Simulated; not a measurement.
# NaVF3: magnetic order and moments, part 4 of 4

Aim, for NaVF3: find which magnetic order is lowest.

DFT PBE, scalar-relativistic, plane waves, PAW for the base; runs at other levels say so in their headings and inputs.

**7. Start: antiferromagnetic, doubled cell, propagation vector (1/2, 1/2, 1/2), with U = 5 eV**

input.yaml reads:

```yaml
crystal:
  lattice:
    - [4.167837, 0.0, 4.167837]
    - [0.0, 4.167837, 4.167837]
    - [0.0, 0.0, 8.335674]
  atoms:
    - { symbol: Na, position: [0.0, 0.0, 0.0] }
    - { symbol: V, position: [0.5, 0.5, 0.75], spin: 2.0 }
    - { symbol: F, position: [0.0, 0.5, 0.0] }
    - { symbol: F, position: [0.5, 0.0, 0.0] }
    - { symbol: F, position: [0.5, 0.5, 0.5] }
    - { symbol: Na, position: [0.0, 0.0, 0.5] }
    - { symbol: V, position: [0.5, 0.5, 0.25], spin: -2.0 }
    - { symbol: F, position: [0.0, 0.5, 0.5] }
    - { symbol: F, position: [0.5, 0.0, 0.5] }
    - { symbol: F, position: [0.5, 0.5, 0.0] }
basis:
  ecutwfc: 420
kpoints:
  mp_grid: { grid: [8, 8, 4] }
hamiltonian:
  xc: pbe
  hubbard: { sites: [{ species: V, l: d, u_eff: 5.0 }] }
scf:
  occupations: { method: gaussian, width: 0.05 }
output:
  forces: true
  stress: true
  eigenvalues: true
  populations: true
magnetization:
  spin_polarized: true
```

The run is started by

```sh
$ dft run input.yaml --threads 1 --pin off --max-ram 2560MiB --backend cpu --events-out ev --progress --plain --runs-dir out
```

The program printed:

```text
Warning: RAYON_NUM_THREADS=1 ignored (pool sized by the plan → 1); use --threads N
Na: projections on atomic orbitals take those of the free atom [He] 2s2 2p6 3s1, of charge +0.00 (hamiltonian.pseudopotentials.projection_atoms); the dataset's partial waves leave at most 1.8e-8 of an orbital's norm unspanned inside its sphere
V: projections on atomic orbitals take those of the free atom [Ne] 3s2 3p6 3d3 4s2, of charge +0.00 (hamiltonian.pseudopotentials.projection_atoms); the dataset's partial waves leave at most 5.8e-7 of an orbital's norm unspanned inside its sphere
F: projections on atomic orbitals take those of the free atom [He] 2s2 2p5, of charge +0.00 (hamiltonian.pseudopotentials.projection_atoms); the dataset's partial waves leave at most 1.6e-8 of an orbital's norm unspanned inside its sphere
Engine: dft, aarch64-unknown-linux-gnu
Pseudopotentials: kind: paw
Pseudopotential: Na, paw, valence charge 9, recommended cutoff 420 eV (normal), Na.paw
Pseudopotential: V, paw, valence charge 13, recommended cutoff 420 eV (normal), V.paw
Pseudopotential: F, paw, valence charge 7, recommended cutoff 420 eV (normal), F.paw
Functional definition: PBE
  parameter kappa = 0.804
  parameter beta = 0.06672455060314922
  exchange = pbe_x(kappa = kappa, mu = beta*pi^2/3)
  correlation = pbe_c(beta = beta)
Crystal: 10 atoms, lattice volume = 144.798 Å³
Basis set: ecut = 420 eV, 2741 PW (Γ), exchange–correlation on 80×80×120 points (8 copies of the dense FFT grid, shifted against one another)
Bands: 55, of which v1, the nominal top of the filled ones, is band 43 counted from 1 (42 counted from 0)
Symmetry: 48 space group operations
Space group: Fm-3m (ITA 225), of the structure as read, at distance tolerance 5.3e-5 Å
Magnetic group: BNS 225.121 (UNI 1623), of the structure as read, at distance tolerance 5.3e-5 Å
k-points: 19 of 256
Non-local potential: Na, projectors of the file, l = 0: 3, l = 1: 2, l = 2: 1
Non-local potential: V, projectors of the file, l = 0: 3, l = 1: 2, l = 2: 3, l = 3: 1
Non-local potential: F, projectors of the file, l = 0: 2, l = 1: 2, l = 2: 1
PAW form: soft (Blöchl's): semilocal exchange-correlation on the pseudo side does not see the compensation charge
PAW one-centre angular grid: Na, 110 points (default); XC on 64 Gauss nodes
PAW one-centre angular grid: V, 590 points (default); XC on 64 Gauss nodes
PAW one-centre angular grid: F, 110 points (default); XC on 64 Gauss nodes
Initial density: superposition of atomic densities (chi_scale 0.1, normalization cell, long waves kept (reshape's long-wave potential 0.02 eV rms))
Starting moments: Σ|m| = 4 μB on 2 of 10 sites
Starting magnetic order: antiferromagnet; a translation exchanges its spin sublattices: spin-degenerate at every k-point
Initial wavefunctions: pseudopotential atomic-orbital guess
Functional: x = pbe(κ = 0.804, μ = 0.2195149727645171), c = pbe(β = 0.06672455060314922)
SCF iter   1: F=—  HF=-13666.651731 eV  |F-HF|=—  |Δ(HF+E_count)|=         —  Δρ=1.53e-1 (↑1.53e-1 ↓1.53e-1)  dr2=1.17e2  dr2_m=4.05e0  M=0.000 μB ∫|m|=6.765 μB  β_m=1.00  ethr=3.10e-3  ⟨swp⟩=5.7  Hψ=3592  notcnv=0  defer=16
preconditioner: auto → Kerker (q_TF=auto, 2.501 Å⁻¹)  [metal: Δε(μ)=0.004 eV  Ē_g=10.095 eV  σ=0.050 eV  W_gap=0.05  n_scr=50 (ndim 8)  ℏωp=22.7 eV  f_vac=0.014  D(μ)=8.10/eV (n_scr^D=64)]
spin=Collinear: Kerker preconditioning applied to the charge; magnetization (m = ρ↑ − ρ↓) channel mixes plain (no charge-response kernel on spin).
SCF iter   2: F=—  HF=-13651.217522 eV  |F-HF|=—  |Δ(HF+E_count)|=    1.54e1  Δρ=3.70e-2 (↑3.70e-2 ↓3.70e-2)  dr2=6.84e0  dr2_m=2.40e-1  M=0.000 μB ∫|m|=6.353 μB  β_m=1.00  ethr=3.10e-3  ⟨swp⟩=4.0  Hψ=2570  notcnv=0  defer=62
preconditioner: auto → Resta (q_TF=auto, 2.501 Å⁻¹)  ε∞=4.1  [insulator: Δε(μ)=1.741 eV  Ē_g=12.876 eV  σ=0.050 eV  W_gap=1.00  n_scr=50 (ndim 8)  ℏωp=22.7 eV  f_vac=0.016  D(μ)=0.00/eV (n_scr^D=0)  ε∞_Penn≈4.1]
spin=Collinear: Resta preconditioning applied to the charge; magnetization (m = ρ↑ − ρ↓) channel mixes plain (no charge-response kernel on spin).
SCF iter   3: F=—  HF=-13652.079708 eV  |F-HF|=—  |Δ(HF+E_count)|=   8.62e-1  Δρ=2.25e-2 (↑2.25e-2 ↓2.25e-2)  dr2=2.60e0  dr2_m=4.27e-2  M=0.000 μB ∫|m|=6.237 μB  β_m=1.00  ethr=3.10e-3  ⟨swp⟩=2.6  Hψ=2051  notcnv=0  defer=79
SCF iter   4: F=—  HF=-13652.451508 eV  |F-HF|=—  |Δ(HF+E_count)|=   3.72e-1  Δρ=9.53e-3 (↑9.53e-3 ↓9.53e-3)  dr2=1.99e-1  dr2_m=2.32e-2  M=0.000 μB ∫|m|=6.124 μB  β_m=0.30  ethr=3.03e-3  ⟨swp⟩=2.6  Hψ=2151  notcnv=0  defer=133
SCF iter   5: F=—  HF=-13653.071459 eV  |F-HF|=—  |Δ(HF+E_count)|=   6.20e-1  Δρ=3.66e-3 (↑3.66e-3 ↓3.66e-3)  dr2=3.99e-2  dr2_m=7.90e-3  M=0.000 μB ∫|m|=6.101 μB  β_m=0.30  ethr=2.32e-4  ⟨swp⟩=2.0  Hψ=2090  notcnv=0  defer=133
SCF iter   6: F=—  HF=-13653.398763 eV  |F-HF|=—  |Δ(HF+E_count)|=   3.27e-1  Δρ=2.36e-3 (↑2.36e-3 ↓2.36e-3)  dr2=1.09e-2  dr2_m=4.08e-3  M=0.000 μB ∫|m|=6.079 μB  β_m=0.30  ethr=4.64e-5  ⟨swp⟩=2.9  Hψ=1433  notcnv=0  defer=133
Mixer restart at iter 6: flushing history
spin-set hold released at iteration 6 (site moments contracting): the magnetisation degrees of freedom join the quasi-Newton model from the next iteration; the mixer history was flushed
SCF iter   7: F=—  HF=-13653.556105 eV  |F-HF|=—  |Δ(HF+E_count)|=   1.57e-1  Δρ=1.82e-3 (↑1.82e-3 ↓1.82e-3)  dr2=7.86e-3  dr2_m=2.41e-3  M=0.000 μB ∫|m|=6.066 μB  β_m=0.65  ethr=1.27e-5  ⟨swp⟩=2.1  Hψ=1358  notcnv=0  defer=135
SCF iter   8: F=—  HF=-13653.719271 eV  |F-HF|=—  |Δ(HF+E_count)|=   1.63e-1  Δρ=5.46e-4 (↑5.46e-4 ↓5.46e-4)  dr2=5.99e-4  dr2_m=8.92e-5  M=0.000 μB ∫|m|=6.030 μB  β_m=0.64  ethr=9.14e-6  ⟨swp⟩=2.9  Hψ=1865  notcnv=0  defer=135
SCF iter   9: F=—  HF=-13653.719468 eV  |F-HF|=—  |Δ(HF+E_count)|=   1.97e-4  Δρ=1.97e-4 (↑1.97e-4 ↓1.97e-4)  dr2=1.34e-4  dr2_m=2.03e-5  M=0.000 μB ∫|m|=6.027 μB  β_m=0.73  ethr=6.97e-7  ⟨swp⟩=2.1  Hψ=1969  notcnv=0  defer=130
SCF iter  10: F=—  HF=-13653.719582 eV  |F-HF|=—  |Δ(HF+E_count)|=   1.13e-4  Δρ=1.15e-4 (↑1.15e-4 ↓1.15e-4)  dr2=3.46e-5  dr2_m=3.00e-6  M=0.000 μB ∫|m|=6.025 μB  β_m=0.72  ethr=1.56e-7  ⟨swp⟩=2.0  Hψ=1424  notcnv=0  defer=130
SCF iter  11: F=—  HF=-13653.719607 eV  |F-HF|=—  |Δ(HF+E_count)|=   2.55e-5  Δρ=2.29e-5 (↑2.29e-5 ↓2.29e-5)  dr2=2.58e-6  dr2_m=1.34e-7  M=0.000 μB ∫|m|=6.025 μB  β_m=0.86  ethr=4.03e-8  ⟨swp⟩=2.0  Hψ=1541  notcnv=0  defer=130
SCF iter  12: F=—  HF=-13653.719612 eV  |F-HF|=—  |Δ(HF+E_count)|=   4.73e-6  Δρ=5.75e-6 (↑5.75e-6 ↓5.75e-6)  dr2=2.22e-7  dr2_m=5.06e-9  M=0.000 μB ∫|m|=6.024 μB  β_m=0.93  ethr=3.00e-9  ⟨swp⟩=2.2  Hψ=1455  notcnv=0  defer=130
SCF iter  13: F=-13653.719612 eV  HF=-13653.719612 eV  |F-HF|=3.51e-9  |Δ(HF+E_count)|=   3.55e-7  Δρ=2.17e-6 (↑2.17e-6 ↓2.17e-6)  dr2=1.30e-8  dr2_m=4.80e-10  M=0.000 μB ∫|m|=6.024 μB  ethr=1.16e-10  ⟨swp⟩=10.7  Hψ=4411  notcnv=0
SCF 1 converged in 13 iterations: F = -13653.719612 eV  dr2 = 1.30e-8
Symmetry: 8 space group operations
k-points: 46 of 256
Initial density: read from a saved state, or passed on in memory by an earlier SCF of this step, an earlier step, the calling program or the single point that the run made first
Starting moments: Σ|m| = 4 μB on 2 of 10 sites; this step starts from the density that it was given
Initial wavefunctions: those read from a saved state, or passed on in memory by an earlier step or the calling program
the translation (0, 0, 0.5) carries every atom to within crystal.symmetry.tolerance of an atom of its element with the starting moment reversed, but both spin channels are solved: the run starts from a saved state that isn't shown to keep it, or this solve from the single point that its walk made first
iter 1 solved again at ethr=1.52e-11 eV; its pass at ethr=1.16e-6 eV (dr2=1.30e-8 eV) is discarded
SCF iter   1: F=—  HF=-13653.719612 eV  |F-HF|=—  |Δ(HF+E_count)|=         —  Δρ=2.17e-6 (↑2.17e-6 ↓2.17e-6)  dr2=1.30e-8  dr2_m=4.79e-10  M=0.000 μB ∫|m|=6.024 μB  ethr=1.52e-11  ⟨swp⟩=1.0  Hψ=19940  notcnv=0
preconditioner: auto → Resta (q_TF=auto, 2.501 Å⁻¹)  ε∞=3.0  [insulator: Δε(μ)=2.498 eV  Ē_g=17.563 eV  σ=0.050 eV  W_gap=1.00  n_scr=50 (ndim 8)  ℏωp=25.1 eV  f_vac=0.212  D(μ)=0.00/eV (n_scr^D=0)  ε∞_Penn≈3.0]
spin=Collinear: Resta preconditioning applied to the charge; magnetization (m = ρ↑ − ρ↓) channel mixes plain (no charge-response kernel on spin).
SCF converged after 13 iterations
Magnetization: 0.0000 μB (43.0000 up, 43.0000 down)
Absolute magnetization: 6.0152 μB (∫|ρ↑−ρ↓|, with the PAW one-centre terms)
Spin contamination: 2.9964 ħ² per cell (⟨S²⟩ above its minimum at these occupations)
Per-site moments (μB) at R_I (Å): [(-8.21434177647408e-17, 1.215681144801831), (2.2696470814636722, 0.8596163812499995), (-2.524895754106994e-17, 0.8596163812500001), (2.1014431178568906e-17, 0.8596163812500001), (-2.694754626863897e-17, 0.8596163812499998), (8.21434177647408e-17, 1.215681144801831), (-2.2696470814636744, 0.8596163812499998), (2.524895754106996e-17, 0.8596163812500001), (-2.1014431178568875e-17, 0.8596163812500001), (4.632266068066819e-18, 0.8596163812499995)]
Free energy (F): -13653.719612 eV
Harris-Foulkes:  -13653.719612 eV  (|F-HF|=3.51e-9)
Internal energy: -13653.719612 eV  (E = F + TS)
E sigma→0 (E₀):  -13653.719612 eV
Fermi energy:    5.743484 eV
--- Per-component energies (eV) ---
  E_band       = -1194.345939
  E_kinetic    = 2149.300183
  E_local      = -9093.900007  (includes V_loc(G=0)·N_el)
  E_nonlocal   = 595.059226
  E_hartree    = 3546.447002
  E_xc         = -814.228408
  E_vxc        = -1039.490245  (∫ρ·V_xc dr)
  E_hubbard    = 2.165907  (on-site DFT+U / exact-exchange correction)
  E_vhub       = -12.949083  (the Hubbard potential's part of the band-sum identity)
  E_paw        = -3965.151903  (= ΣΔE_a)
  E_vpaw       = -885.269638  (= ΣTr[D̂ρ^β])
  E_aug_tail   = 0.013278  (compensation charges beyond the density's cutoff)
  E_ewald      = -6073.424890
  E_smearing   = -0.000000  (= −TS)
  E_closure    = -0.000000  (closes the sum)
  Σ components = -13653.719612   (vs F -13653.719612, Δ=0.00e0)
--- Forces (eV/Å), atoms counted from 1 ---
  atom   1  Na     0.00000000     0.00000000     0.00000000
  atom   2  V     -0.00000000    -0.00000000     0.00000000
  atom   3  F      0.00000000    -0.00000000    -0.00000000
  atom   4  F     -0.00000000     0.00000000    -0.00000000
  atom   5  F      0.00000000    -0.00000000     0.00000000
  atom   6  Na     0.00000000    -0.00000000    -0.00000000
  atom   7  V      0.00000000    -0.00000000    -0.00000000
  atom   8  F     -0.00000000    -0.00000000     0.00000000
  atom   9  F      0.00000000    -0.00000000    -0.00000000
  atom  10  F      0.00000000     0.00000000    -0.00000000
  max |Σ_I F_I| component: 8.20e-29 eV/Å
--- Stress (GPa, compression-positive) ---
        0.327866       0.000000      -0.000000
        0.000000       0.327866      -0.000000
        0.000000       0.000000       0.327866
  P = ⅓ Tr σ = 0.3279 GPa (3.279 kbar)
--- Band table (eV; the first three rows and the last of 38) ---
  k-point 0 ↑: bands = ["-58.2605", "-55.5816", "-47.1720", "-47.1717", "-32.1908", "-32.1908", "-32.1908", "-29.5546", "-29.5546", "-29.5546", "-19.0783", "-19.0783", "-19.0783", "-19.0738", "-19.0738", "-19.0738", "-18.2776", "-17.8211", "-17.8211", "-17.8211", "-17.7976", "-17.7976", "-1.5613", "-0.6625", "-0.6625", "-0.6625", "-0.3885", "-0.3885", "-0.3885", "-0.2341", "-0.2341", "1.0153", "1.0153", "1.0153", "1.1096", "1.1096", "1.1096", "1.5263", "1.5263", "1.5263", "4.3023", "4.3023", "4.3023", "6.9907", "10.2829", "10.2829", "10.9594", "11.8047", "11.8047", "11.8047", "12.5400", "12.5400", "13.8613", "13.8613", "13.8613"]
  k-point 1 ↑: bands = ["-58.2605", "-55.5816", "-47.1721", "-47.1717", "-32.1908", "-32.1907", "-32.1907", "-29.5547", "-29.5545", "-29.5545", "-19.0815", "-19.0802", "-19.0785", "-19.0785", "-19.0753", "-19.0753", "-18.2061", "-17.8853", "-17.8168", "-17.8168", "-17.7976", "-17.7976", "-1.3501", "-0.6120", "-0.5119", "-0.5119", "-0.4744", "-0.3190", "-0.3190", "-0.1894", "-0.1894", "0.7024", "0.7757", "0.7757", "1.0793", "1.0793", "1.0868", "1.3927", "1.3927", "1.4478", "4.3325", "4.3643", "4.3643", "7.6426", "10.4501", "10.4501", "10.7112", "11.7548", "11.8006", "11.8006", "12.2709", "12.2709", "12.5725", "13.2633", "13.2633"]
  k-point 2 ↑: bands = ["-58.2605", "-55.5816", "-47.1726", "-47.1713", "-32.1908", "-32.1905", "-32.1905", "-29.5549", "-29.5544", "-29.5544", "-19.0853", "-19.0853", "-19.0780", "-19.0780", "-19.0775", "-19.0775", "-18.0439", "-18.0408", "-17.8117", "-17.8117", "-17.7983", "-17.7983", "-0.9601", "-0.8363", "-0.3605", "-0.3605", "-0.2897", "-0.2280", "-0.2280", "-0.0111", "-0.0111", "0.1445", "0.3726", "0.3726", "1.1600", "1.1600", "1.1628", "1.1628", "1.2625", "1.2657", "4.3552", "4.4219", "4.4219", "9.1352", "9.1924", "10.6597", "10.6597", "11.6643", "11.7926", "11.7926", "11.9963", "11.9963", "13.1931", "13.2556", "13.2556"]
  k-point 18 ↓: bands = ["-58.2602", "-55.5813", "-47.1719", "-47.1719", "-32.1909", "-32.1909", "-32.1906", "-29.5546", "-29.5546", "-29.5546", "-19.0921", "-19.0921", "-19.0797", "-19.0797", "-19.0732", "-19.0728", "-18.0269", "-18.0214", "-17.8251", "-17.8251", "-17.8058", "-17.7971", "-0.9586", "-0.8697", "-0.4541", "-0.4541", "-0.2242", "-0.2233", "-0.0456", "-0.0456", "0.1458", "0.5599", "0.5599", "0.7094", "0.8099", "0.8193", "0.8310", "0.8310", "1.2926", "1.2926", "4.4026", "4.4026", "4.4931", "10.0116", "10.0116", "10.1609", "10.4378", "10.5946", "11.1084", "11.7875", "11.7875", "11.8251", "12.3051", "12.3267", "13.7742"]
Occupation matrices written to <dir>
--- Löwdin populations: 10 sites ---
  site symbol       q [e]    m [muB]
     0     Na      8.1933     0.0000
     1      V     11.7534     2.9455
     2      F      7.6426     0.0000
     3      F      7.6426     0.0000
     4      F      7.6426     0.0000
     5     Na      8.1933     0.0000
     6      V     11.7534    -2.9455
     7      F      7.6426     0.0000
     8      F      7.6426     0.0000
     9      F      7.6426     0.0000
  spilling = 0.002923 (of n_electrons = 86.000000)
```

Wall time 41 s (1 thread of Arm Neoverse V2, shared host); peak memory 1.4 GiB.

This run gives -1365.3720 eV/atom at zero smearing, pressure 0.33 GPa and a gap of 2.50 eV on the mesh. Site moments in spheres: V +2.27, V -2.27 μB; cell moment 0.00 μB.

**8. Which state is lowest with U = 5 eV**

All runs keep the base geometry. A propagation vector, in units of the reciprocal vectors, doubles the cell. Energies are extrapolated to zero smearing. Site moments are spin moments in atom-centred spheres that scale with the neighbour distance.

| start | ends | energy above the lowest (meV/atom) | site moments (μB) | gap on the mesh (eV) | pressure (GPa) | CPU time |
| --- | --- | --- | --- | --- | --- | --- |
| antiferromagnetic, doubled cell, propagation vector (1/2, 1/2, 1/2) | antiferromagnetic | 0.00 | V +2.27, V -2.27 | 2.50 | 0.3 | 41 s |
| ferromagnetic | ferromagnetic | 4.03 | V +2.27 | 1.84 | 0.5 | 27 s |

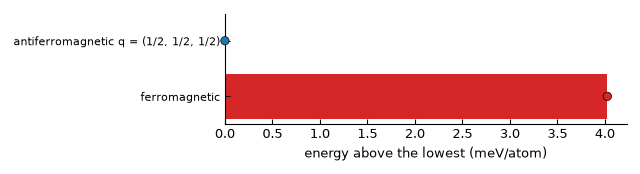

Energy of the state reached from each start; grey ends non-magnetic, red ferromagnetic, blue antiferromagnetic, green ferrimagnetic.

**9. Results**

What follows sums up all 4 parts.

| quantity | value |
| --- | --- |
| lowest state with U = 3 eV | antiferromagnetic; moments V +2.25, V -2.25 μB; gap 1.54 eV |
| lowest state with U = 5 eV | antiferromagnetic; moments V +2.27, V -2.27 μB; gap 2.50 eV |

**Reading.** The lowest state with U = 3 eV is antiferromagnetic, with site moments V +2.25, V -2.25 μB; the best ferromagnetic state lies 5.69 meV/atom higher. Lowest with U = 5 eV: the antiferromagnetic state (site moments V +2.27, V -2.27 μB); the best ferromagnetic state lies 4.03 meV/atom higher. Only these starts were tried, so a lower state is not ruled out. The magnetic state reached may not be the lowest one.
